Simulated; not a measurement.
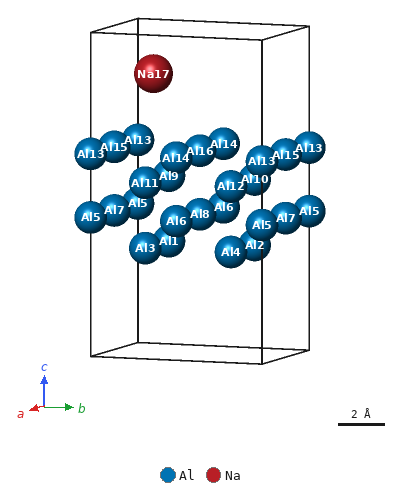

Fig. 1: The structure as given in the input (spheres-only view of the cell of the calculation, with the vacuum cut short, seen slightly off an axis; atoms are numbered from 1 in the order of the input). An atom can appear more than once, as a periodic image.

Single-point calculation of NaAl16 (part 1 of 3)

NaAl16 (slab, 17 atoms in the cell), computed with DFT PBEsol, scalar-relativistic, plane waves, PAW, PAW set soft_1, spin-polarised.

The structure derives from an entry of the Crystallography Open Database. Figures and captions count atoms from 1; the log counts them from 0 in places.

The input:
```yaml
crystal:
  lattice:
    - [5.6781506669, 0.0, 0.0]
    - [0.0, 8.0301176824, 0.0]
    - [0.0, 0.0, 21.2163007486]
  atoms:
    - { symbol: Al, position: [0.25, 0.25, 0.1885342807] }
    - { symbol: Al, position: [0.25, 0.75, 0.1885342807] }
    - { symbol: Al, position: [0.75, 0.25, 0.1885342807] }
    - { symbol: Al, position: [0.75, 0.75, 0.1885342807] }
    - { symbol: Al, position: [0.0, 0.0, 0.2554421589] }
    - { symbol: Al, position: [0.0, 0.5, 0.2554421589] }
    - { symbol: Al, position: [0.5, 0.0, 0.2554421589] }
    - { symbol: Al, position: [0.5, 0.5, 0.2554421589] }
    - { symbol: Al, position: [0.25, 0.25, 0.3242988215] }
    - { symbol: Al, position: [0.25, 0.75, 0.3242988215] }
    - { symbol: Al, position: [0.75, 0.25, 0.3242988215] }
    - { symbol: Al, position: [0.75, 0.75, 0.3242988215] }
    - { symbol: Al, position: [0.0, 0.0, 0.3872635878] }
    - { symbol: Al, position: [0.0, 0.5, 0.3872635878] }
    - { symbol: Al, position: [0.5, 0.0, 0.3872635878] }
    - { symbol: Al, position: [0.5, 0.5, 0.3872635878] }
    - { symbol: Na, position: [0.125, 0.125, 0.5300783054], spin: 1.0 }
basis:
  ecutwfc: 420
kpoints:
  mp_grid: { grid: [5, 4, 1] }
hamiltonian:
  xc: pbesol
  pseudopotentials: { kind: paw, paw: { folder: soft_1 } }
scf:
  occupations: { method: gaussian, width: 0.1 }
output:
  forces: true
  eigenvalues: true
  populations: true
magnetization:
  spin_polarized: true
efield:
  axis: 3
  dipole_correction: true
  ramp_width: 0.04
```

Run on 1 thread of Arm Neoverse V2, 24 GiB of memory available, shared host.

Launch command:
```bash
dft run input.yaml --threads 1 --pin off --max-ram 3072MiB --backend cpu --events-out ev --progress --plain --runs-dir out
```

Output:
```
Warning: [file] the record states the generating functional pbe (its physics header spells it `PBE`), which answers neither for hamiltonian.xc's functional nor for the pbesol family's — results may be inconsistent (PPs are generated against a specific XC)
Warning: [file] the record states the generating functional pbe (its physics header spells it `PBE`), which answers neither for hamiltonian.xc's functional nor for the pbesol family's — results may be inconsistent (PPs are generated against a specific XC)
Engine: dft, aarch64-unknown-linux-gnu
Pseudopotentials: kind: paw
Pseudopotential: Al, paw, valence charge 3, recommended cutoff 420 eV (normal), [file]
Pseudopotential: Na, paw, valence charge 9, recommended cutoff 420 eV (normal), [file]
Functional definition: PBEsol
  exchange = pbesol_x
  correlation = pbesol_c
Crystal: 17 atoms, lattice volume = 967.383 Å³
Basis set: ecut = 420 eV, 18975 PW (Γ), exchange–correlation on 80×108×288 points (8 copies of the dense FFT grid, shifted against one another)
Bands: 46, of which v1, the nominal top of the filled ones, is band 29 counted from 1 (28 counted from 0)
Symmetry: 1 space group operations
k-points: 11 of 20 (time reversal used)
Non-local potential: Al, projectors of the file, l = 0: 2, l = 1: 2, l = 2: 1
Non-local potential: Na, projectors of the file, l = 0: 3, l = 1: 2, l = 2: 1
PAW form: soft (Blöchl's): semilocal exchange-correlation on the pseudo side does not see the compensation charge
PAW frozen core: Al, regenerated for the run's functional, and the local potential with it (the file was generated under x = pbe(κ = 0.804, μ = 0.2195149727645171), c = pbe(β = 0.06672455060314922))
PAW frozen core: Na, regenerated for the run's functional, and the local potential with it (the file was generated under x = pbe(κ = 0.804, μ = 0.2195149727645171), c = pbe(β = 0.06672455060314922))
PAW one-centre angular grid: Al, 110 points (default); XC on 64 Gauss nodes
PAW one-centre angular grid: Na, 110 points (default); XC on 64 Gauss nodes
Initial density: superposition of atomic densities (neutral atoms: chi_scale 0, normalization atom)
Starting moments: Σ|m| = 1 μB on 1 of 17 sites
Initial wavefunctions: pseudopotential atomic-orbital guess
Functional: x = pbesol(κ = 0.804, μ = 0.12345679012345678), c = pbesol(β = 0.046)
```

The PBEsol single point behind this (17 atoms in its input) took 5.1 min of wall time on one thread of Arm Neoverse V2. The machine was shared with other jobs. The program was a development build.
